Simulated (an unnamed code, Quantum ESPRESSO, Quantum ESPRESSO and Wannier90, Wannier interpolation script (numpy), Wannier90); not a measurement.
# ZnAu: spin Hall conductivity from Wannier functions

Aim: the intrinsic spin Hall conductivity of ZnAu and its change with filling.

Main program and level: Quantum ESPRESSO and Wannier90; PBE, plane waves, spinors with spin–orbit coupling; Wannier interpolation.

## Step 1: Set-up

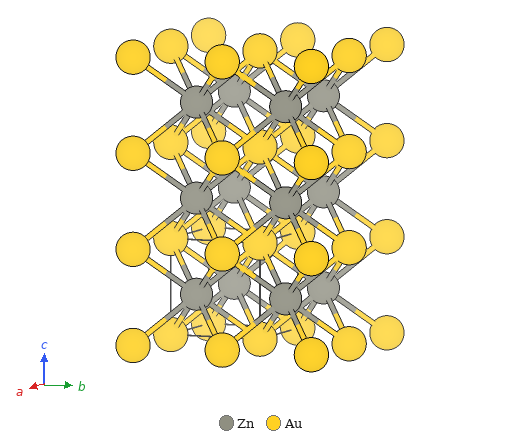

The starting structure, seen slightly off an axis (zinc grey, gold yellow). 2×2×3 cells are drawn. Some periodic images of atoms are drawn too.

The cell is taken from the Crystallography Open Database. 

## Step 2: SCF on spinors

A spin Hall current needs spin–orbit coupling here, so the states are spinors from the start. The run fixes the density and the energy scale for the windows of the Wannier step.

scf.in

```
&control
  calculation = 'scf', prefix = 'w', outdir = './tmp', pseudo_dir = './pseudo'
/
&system
  ibrav = 0, nat = 2, ntyp = 2
  ecutwfc = 71
  occupations = 'smearing', smearing = 'fd', degauss = 0.003675
  nbnd = 55
  noncolin = .true., lspinorb = .true.
/
&electrons
  conv_thr = 1e-09, mixing_beta = 0.7, mixing_mode = 'plain', electron_maxstep = 100
/
CELL_PARAMETERS angstrom
 3.14700000 0.00000000 0.00000000
 0.00000000 3.14700000 0.00000000
 0.00000000 0.00000000 3.14700000
ATOMIC_SPECIES
 Zn 1.0 Zn.upf
 Au 1.0 Au.upf
ATOMIC_POSITIONS crystal
 Zn 0.50000000 0.50000000 0.50000000
 Au 0.00000000 0.00000000 0.00000000
K_POINTS automatic
 9 9 9 0 0 0
```

On the command line:

```
$ OMP_NUM_THREADS=1 mpirun -n 2 pw.x -nk 2 -in scf.in > scf.out
```

The log of the run:

```text
[excerpt: banner, timings and solver notes left out]
Program PWSCF v.7.5 starts
     bravais-lattice index     =            0
     lattice parameter (alat)  =       5.9470  a.u.
     unit-cell volume          =     210.3230 (a.u.)^3
     number of atoms/cell      =            2
     number of atomic types    =            2
     number of electrons       =        39.00
     number of Kohn-Sham states=           55
     kinetic-energy cutoff     =      71.0000  Ry
     charge density cutoff     =     284.0000  Ry
     scf convergence threshold =      1.0E-09
     mixing beta               =       0.7000
     number of iterations used =            8  plain     mixing
     Exchange-correlation= PBE
                           (   1   4   3   4   0   0   0)
     Non magnetic calculation with spin-orbit
     celldm(1)=   5.946968  celldm(2)=   0.000000  celldm(3)=   0.000000
     celldm(4)=   0.000000  celldm(5)=   0.000000  celldm(6)=   0.000000
     crystal axes: (cart. coord. in units of alat)
               a(1) = (   1.000000   0.000000   0.000000 )
               a(2) = (   0.000000   1.000000   0.000000 )
               a(3) = (   0.000000   0.000000   1.000000 )
     reciprocal axes: (cart. coord. in units 2 pi/alat)
               b(1) = (  1.000000  0.000000  0.000000 )
               b(2) = (  0.000000  1.000000  0.000000 )
               b(3) = (  0.000000  0.000000  1.000000 )
     PseudoPot. # 1 for Zn read from file:
     ./pseudo/Zn.upf
     Pseudo is Norm-conserving + core correction, Zval = 20.0
     Generated using ONCVPSP code by D. R. Hamann
     PseudoPot. # 2 for Au read from file:
     ./pseudo/Au.upf
     Pseudo is Norm-conserving + core correction, Zval = 19.0
     Generated using ONCVPSP code by D. R. Hamann
     atomic species   valence    mass     pseudopotential
     Zn               20.00     1.00000     Zn( 1.00)
     Au               19.00     1.00000     Au( 1.00)
     48 Sym. Ops., with inversion, found
   Cartesian axes
     site n.     atom                  positions (alat units)
         1        Zn     tau(   1) = (   0.5000000   0.5000000   0.5000000  )
         2        Au     tau(   2) = (   0.0000000   0.0000000   0.0000000  )
     number of k points=    35  Fermi-Dirac smearing, width (Ry)=  0.0037
                       cart. coord. in units 2pi/alat
        k(    1) = (   0.0000000   0.0000000   0.0000000), wk =   0.0013717
        k(    2) = (   0.0000000   0.0000000   0.1111111), wk =   0.0082305
[... cut ...]
   -60.5754 -60.5754 -50.7153 -50.7153 -34.2094 -34.2094 -34.2004 -34.2004
    11.0910  11.0910  11.2227  11.2227  11.3173  11.3173  11.6202  11.6202
    11.7967  11.7967  12.4420  12.4420  12.7927  12.7927  13.4634  13.4634
    15.0640  15.0640  15.5612  15.5612  17.9001  17.9001  19.8608  19.8608
    22.1269  22.1269  23.8138  23.8138  24.4204  24.4204  25.9521  25.9521
    28.5397  28.5397  30.5695  30.5695  40.6442  40.6442  41.7695
          k = 0.3333 0.4444 0.4444 (  2138 PWs)   bands (ev):
  -107.4246-107.4246 -87.0350 -87.0350 -63.6414 -63.6414 -60.5758 -60.5758
   -60.5755 -60.5755 -50.7163 -50.7163 -34.2127 -34.2127 -34.2038 -34.2038
    11.1347  11.1347  11.2267  11.2267  11.3139  11.3139  11.5895  11.5895
    11.9342  11.9342  12.4565  12.4565  12.6518  12.6518  13.2930  13.2930
    15.3367  15.3367  15.8505  15.8505  19.1293  19.1293  20.8588  20.8588
    20.9022  20.9022  22.3377  22.3377  25.0126  25.0126  26.0453  26.0453
    27.2528  27.2528  28.5767  28.5767  42.2280  42.2281  42.8951
          k = 0.4444 0.4444 0.4444 (  2152 PWs)   bands (ev):
  -107.4246-107.4246 -87.0348 -87.0348 -63.6416 -63.6416 -60.5759 -60.5759
   -60.5757 -60.5757 -50.7174 -50.7174 -34.2116 -34.2116 -34.2116 -34.2116
    11.2116  11.2116  11.2500  11.2500  11.3720  11.3720  11.8787  11.8787
    11.9215  11.9215  12.3040  12.3040  12.3909  12.3909  13.0547  13.0547
    15.8358  15.8358  15.9020  15.9020  20.2808  20.2808  20.7604  20.7604
    22.1085  22.1085  22.9217  22.9217  23.6711  23.6711  25.3617  25.3617
    25.4485  25.4485  26.6047  26.6047  44.7013  44.7094  44.7382
     the Fermi energy is    19.0942 ev
!    total energy              =    -713.46728458 Ry
     estimated scf accuracy    <          1.4E-10 Ry
     smearing contrib. (-TS)   =      -0.00037843 Ry
     internal energy E=F+TS    =    -713.46690615 Ry
     The total energy is F=E-TS. E is the sum of the following terms:
     one-electron contribution =    -341.29701897 Ry
     hartree contribution      =     189.04403525 Ry
     xc contribution           =     -95.65657187 Ry
     ewald contribution        =    -465.55735056 Ry
     convergence has been achieved in   9 iterations
     XML data file, charge density, pseudopotentials, collected wavefunctions
     Called by init_run:
     Called by electrons:
     Called by c_bands:
     Called by *egterg:
     Called by h_psi:
                                        0.00s GPU  (     666 calls)
     General routines
     Parallel routines
=------------------------------------------------------------------------------=
   JOB DONE.
=------------------------------------------------------------------------------=
=------------------------------------------------------------------------------=
   JOB DONE.
=------------------------------------------------------------------------------=
```

Run time: 41 s. Hardware: 2 MPI ranks of Arm Neoverse V2, shared host.

Numbers from this step:

| Item | Value |
| --- | --- |
| Fermi energy | 19.09 eV |

The run, held to time reversal, converged; its Fermi energy lies at 19.09 eV on this program's zero.

## Step 3: States along a path

A path that lies mostly off the mesh serves as the test of the interpolation.

bands.in

```
&control
  calculation = 'bands', prefix = 'w', outdir = './tmp', pseudo_dir = './pseudo', verbosity = 'low'
/
&system
  ibrav = 0, nat = 2, ntyp = 2
  ecutwfc = 71
  occupations = 'smearing', smearing = 'fd', degauss = 0.003675
  nbnd = 55
  noncolin = .true., lspinorb = .true.
/
&electrons
  conv_thr = 1e-09, mixing_beta = 0.7, mixing_mode = 'plain', electron_maxstep = 100, diago_full_acc = .true.
/
CELL_PARAMETERS angstrom
 3.14700000 0.00000000 0.00000000
 0.00000000 3.14700000 0.00000000
 0.00000000 0.00000000 3.14700000
ATOMIC_SPECIES
 Zn 1.0 Zn.upf
 Au 1.0 Au.upf
ATOMIC_POSITIONS crystal
 Zn 0.50000000 0.50000000 0.50000000
 Au 0.00000000 0.00000000 0.00000000
K_POINTS crystal_b
6
 0.00000000 0.00000000 0.00000000 10
 0.00000000 0.50000000 0.00000000 10
 0.50000000 0.50000000 0.00000000 10
 0.00000000 0.00000000 0.00000000 10
 0.50000000 0.50000000 0.50000000 10
 0.00000000 0.50000000 0.00000000 10
```

On the command line:

```
$ OMP_NUM_THREADS=1 mpirun -n 2 pw.x -nk 2 -in bands.in > bands.out
```

The log of the run:

```text
[excerpt: banner, timings and solver notes left out]
[banner, memory and clock lines left out]
     bravais-lattice index     =            0
     lattice parameter (alat)  =       5.9470  a.u.
     unit-cell volume          =     210.3230 (a.u.)^3
     number of atoms/cell      =            2
     number of atomic types    =            2
     number of electrons       =        39.00
     number of Kohn-Sham states=           55
     kinetic-energy cutoff     =      71.0000  Ry
     charge density cutoff     =     284.0000  Ry
     Exchange-correlation= PBE
[...]
-107.4250-107.4250 -87.0367 -87.0367 -63.6407 -63.6407 -60.5756 -60.5756
   -60.5739 -60.5739 -50.7086 -50.7086 -34.2029 -34.2029 -34.1615 -34.1615
    11.2393  11.2393  11.3068  11.3068  11.4400  11.4400  11.5649  11.5649
    11.6934  11.6934  11.8482  11.8482  12.8402  12.8402  13.5625  13.5625
    13.6593  13.6593  14.4313  14.4313  15.3838  15.3838  16.7944  16.7944
    29.0499  29.0499  29.4031  29.4031  30.0491  30.0491  30.4105  30.4105
    30.6587  30.6587  30.7011  30.7011  31.3521  31.3521  36.3283
     XML data file, pseudopotentials, collected wavefunctions
                                        0.00s GPU  (     878 calls)
                                        0.00s GPU  (     878 calls)
```

Run time: 39 s. Hardware: 2 MPI ranks; 77 s of CPU time.

## Step 4: Non-self-consistent run

This interface needs every point of a uniform mesh, without symmetry, and many empty states for the outer window.

nscf.in

```
&control
  calculation = 'nscf', prefix = 'w', outdir = './tmp', pseudo_dir = './pseudo', verbosity = 'low'
/
&system
  ibrav = 0, nat = 2, ntyp = 2
  ecutwfc = 71
  occupations = 'smearing', smearing = 'fd', degauss = 0.003675
  nbnd = 90
  noncolin = .true., lspinorb = .true.
  nosym = .true., noinv = .true.
/
&electrons
  conv_thr = 1e-09, mixing_beta = 0.7, mixing_mode = 'plain', electron_maxstep = 100, diago_full_acc = .true.
/
CELL_PARAMETERS angstrom
 3.14700000 0.00000000 0.00000000
 0.00000000 3.14700000 0.00000000
 0.00000000 0.00000000 3.14700000
ATOMIC_SPECIES
 Zn 1.0 Zn.upf
 Au 1.0 Au.upf
ATOMIC_POSITIONS crystal
 Zn 0.50000000 0.50000000 0.50000000
 Au 0.00000000 0.00000000 0.00000000
K_POINTS crystal
64
 0.0000000000 0.0000000000 0.0000000000 0.01562500
 0.0000000000 0.0000000000 0.2500000000 0.01562500
 0.0000000000 0.0000000000 0.5000000000 0.01562500
 ... (the rest of the uniform mesh)
```

On the command line:

```
$ OMP_NUM_THREADS=1 mpirun -n 2 pw.x -nk 2 -in nscf.in > nscf.out
```

The log of the run:

```text
[excerpt: banner, timings and solver notes left out]
[banner, memory and clock lines left out]
     bravais-lattice index     =            0
     lattice parameter (alat)  =       5.9470  a.u.
     unit-cell volume          =     210.3230 (a.u.)^3
     number of atoms/cell      =            2
     number of atomic types    =            2
     number of electrons       =        39.00
     number of Kohn-Sham states=           90
     kinetic-energy cutoff     =      71.0000  Ry
     charge density cutoff     =     284.0000  Ry
[...]
39.9226  39.9226  41.0259  41.0259  43.9174  43.9174  43.9443  43.9443
    45.2138  45.2138  45.9520  45.9520  47.0112  47.0112  48.6221  48.6221
    52.0430  52.0430  52.1330  52.1330  56.3338  56.3338  56.9272  56.9272
    58.6400  58.6400  58.7542  58.7542  59.8037  59.8037  59.9946  59.9946
    60.3457  60.3457
     the Fermi energy is    19.5195 ev
     (compare with:    19.0942 eV, computed in scf)
     XML data file, pseudopotentials, collected wavefunctions
                                        0.00s GPU  (    1211 calls)
                                        0.00s GPU  (    1211 calls)
```

Wall time 1.8 min (2 MPI ranks).

## Step 5: Overlaps, projections and spin matrices

Overlaps between neighbouring points give spreads and the position operator; the spin matrices serve the spin current.

pw2wan.in

```
&inputpp
  outdir = './tmp', prefix = 'w', seedname = 'w'
  write_mmn = .true., write_amn = .true., write_spn = .true., spn_formatted = .true.
/
```

On the command line:

```
$ OMP_NUM_THREADS=1 mpirun -n 2 pw2wannier90.x -in pw2wan.in > pw2wannier90.out
```

The log of the run:

```text
[excerpt: banner, timings and solver notes left out]
[banner, memory and clock lines left out]
     Reading nscf_save data
     ./tmp/w.save/
     IMPORTANT: XC functional enforced from input :
     Exchange-correlation= PBE
                           (   1   4   3   4   0   0   0)
     Any further DFT definition will be discarded
     Please, verify this is what you really want
     Check: negative core charge=   -0.000003
     Reading collected, re-writing distributed wavefunctions
      Spin CASE ( non-collinear )
  Wannier mode is: standalone
  -----------------
[...]
0.500000    0.500000    0.500000  0  1  1    1.000000
[... cut ...]
  *** Compute  A projections
  Number of local k points =       64
  AMN calculated
  ---------------
  *** Compute  M
  ---------------
  Number of local k points =       64
  MMN calculated
  ------------------
  *** Compute  Spin
  ------------------
  Number of local k points =       64
  SPIN calculated
  *** Orbital terms are not computed
  *** SHC terms are not computed
  ----------------
  *** Write bands
  ----------------
  *** Plot info is not printed
  *** Parity info is not printed
  ------------
  *** Stop pp
  ------------
     Internal routines:
     Internal routines:
```

Elapsed: 29 s, on 2 MPI ranks; 57 s of CPU time.

## Step 6: Wannier90

The subspace is chosen for smoothness across the zone with the frozen states kept; with no localisation steps the functions are the projections of the trial orbitals on that subspace.

w.win

```
num_wann = 36
num_bands = 74
exclude_bands = 1-16
dis_win_max = 57.56
dis_froz_max = 22.09
dis_num_iter = 100
dis_conv_tol = 1e-7
dis_mix_ratio = 0.8
num_iter = 0
conv_tol = 1e-6
conv_window = 4
num_print_cycles = 50
guiding_centres = true
spinors = true
spn_formatted = true
write_u_matrices = true
begin projections
f=0.500000,0.500000,0.500000:s;p;d
f=0.000000,0.000000,0.000000:s;p;d
end projections
begin unit_cell_cart
ang
 3.14700000 0.00000000 0.00000000
 0.00000000 3.14700000 0.00000000
 0.00000000 0.00000000 3.14700000
end unit_cell_cart
begin atoms_frac
Zn 0.50000000 0.50000000 0.50000000
Au 0.00000000 0.00000000 0.00000000
end atoms_frac
mp_grid = 4 4 4
begin kpoints
 0.0000000000 0.0000000000 0.0000000000
 0.0000000000 0.0000000000 0.2500000000
 0.0000000000 0.0000000000 0.5000000000
 ... (the rest of the uniform mesh)
end kpoints
```

On the command line:

```
$ OMP_NUM_THREADS=1 mpirun -n 2 wannier90.x w > wannier90.out
```

The log of the run:

```text
[excerpt: banners, tables of k-points and intermediate centres left out]
                                    SYSTEM
                                    ------
                              Lattice Vectors (Ang)
                    a_1     3.147000   0.000000   0.000000
                    a_2     0.000000   3.147000   0.000000
                    a_3     0.000000   0.000000   3.147000
                   Unit Cell Volume:      31.16666  (Ang^3)
                        Reciprocal-Space Vectors (Ang^-1)
                    b_1     1.996563   0.000000   0.000000
                    b_2     0.000000   1.996563   0.000000
                    b_3     0.000000   0.000000   1.996563
 *----------------------------------------------------------------------------*
 |   Site       Fractional Coordinate          Cartesian Coordinate (Ang)     |
 +----------------------------------------------------------------------------+
 | zn   1   0.50000   0.50000   0.50000   |    1.57350   1.57350   1.57350    |
 | au   1   0.00000   0.00000   0.00000   |    0.00000   0.00000   0.00000    |
 *----------------------------------------------------------------------------*
                                ------------
                                K-POINT GRID
                                ------------
             Grid size =  4 x  4 x  4      Total points =   64
 *---------------------------------- MAIN ------------------------------------*
 |  Number of Wannier Functions               :                36             |
 |  Number of Objective Wannier Functions     :                36             |
 |  Number of input Bloch states              :                74             |
[... cut ...]
  WF centre and spread    4  (  1.573500,  1.573500,  1.573500 )     1.53908445
  WF centre and spread    5  (  1.573500,  1.573500,  1.573500 )     1.53908566
  WF centre and spread    6  (  1.573500,  1.573500,  1.573500 )     1.53908566
  WF centre and spread    7  (  1.573500,  1.573500,  1.573500 )     1.53908566
  WF centre and spread    8  (  1.573500,  1.573500,  1.573500 )     1.53908566
  WF centre and spread    9  (  1.573500,  1.573500,  1.573500 )     0.42600458
  WF centre and spread   10  (  1.573500,  1.573500,  1.573500 )     0.42600458
  WF centre and spread   11  (  1.573500,  1.573500,  1.573500 )     0.49666971
  WF centre and spread   12  (  1.573500,  1.573500,  1.573500 )     0.49666971
  WF centre and spread   13  (  1.573500,  1.573500,  1.573500 )     0.49666971
  WF centre and spread   14  (  1.573500,  1.573500,  1.573500 )     0.49666971
  WF centre and spread   15  (  1.573500,  1.573500,  1.573500 )     0.42600459
  WF centre and spread   16  (  1.573500,  1.573500,  1.573500 )     0.42600459
  WF centre and spread   17  (  1.573500,  1.573500,  1.573500 )     0.49666967
  WF centre and spread   18  (  1.573500,  1.573500,  1.573500 )     0.49666967
  WF centre and spread   19  (  0.000000, -0.000000, -0.000000 )     2.02264950
  WF centre and spread   20  ( -0.000000,  0.000000, -0.000000 )     2.02264950
  WF centre and spread   21  (  0.000000, -0.000000,  0.000000 )     1.99045268
  WF centre and spread   22  ( -0.000000,  0.000000, -0.000000 )     1.99045268
  WF centre and spread   23  ( -0.000000, -0.000000,  0.000000 )     1.99045665
  WF centre and spread   24  (  0.000000, -0.000000, -0.000000 )     1.99045665
  WF centre and spread   25  (  0.000000,  0.000000, -0.000000 )     1.99045665
  WF centre and spread   26  ( -0.000000, -0.000000,  0.000000 )     1.99045665
  WF centre and spread   27  (  0.000000,  0.000000,  0.000000 )     0.79941484
  WF centre and spread   28  (  0.000000, -0.000000,  0.000000 )     0.79941484
  WF centre and spread   29  ( -0.000000, -0.000000,  0.000000 )     0.79020480
  WF centre and spread   30  ( -0.000000,  0.000000,  0.000000 )     0.79020480
  WF centre and spread   31  (  0.000000,  0.000000,  0.000000 )     0.79020480
  WF centre and spread   32  (  0.000000, -0.000000, -0.000000 )     0.79020480
  WF centre and spread   33  ( -0.000000, -0.000000,  0.000000 )     0.79941487
  WF centre and spread   34  (  0.000000, -0.000000, -0.000000 )     0.79941487
  WF centre and spread   35  (  0.000000, -0.000000, -0.000000 )     0.79020515
  WF centre and spread   36  (  0.000000, -0.000000, -0.000000 )     0.79020515
  Sum of centres and spreads ( 28.323000, 28.323000, 28.323000 )    41.09119849
         Spreads (Ang^2)       Omega I      =    22.846760838
        ================       Omega D      =     0.000233601
                               Omega OD     =    18.244204054
    Final Spread (Ang^2)       Omega Total  =    41.091198493
 Writing checkpoint file w.chk... done
 *---------------------------------------------------------------------------*
 |                               PLOTTING                                    |
 *---------------------------------------------------------------------------*
 *===========================================================================*
 *===========================================================================*
 All done: wannier90 exiting
```

This step gave:

- gauge-invariant spread: 22.85 Å²
- diagonal spread: 2.34e-4 Å²
- off-diagonal spread: 18.24 Å²
- total spread: 41.09 Å²

[end of part 1 of 2]

[Logs and program files are shortened in this print: banners, set-up blocks, solver, clock and traceback lines can be left out without a mark of their own.]

[Logs are printed without paths, hosts, clocks, repeated set-up lines and the standing remarks that a program may print on its own settings, such as how far it seeks lower states.]

[Hosts, paths, dates, database ids (printed as entryN), source tags and the programs' standing remarks are cut or masked in the printed files.]

[Where a cell is said to come from a database of computed structures, the database is the Materials Project.]

[Lattice constants of own cells that a recipe calls measured were typed without a cited source.]
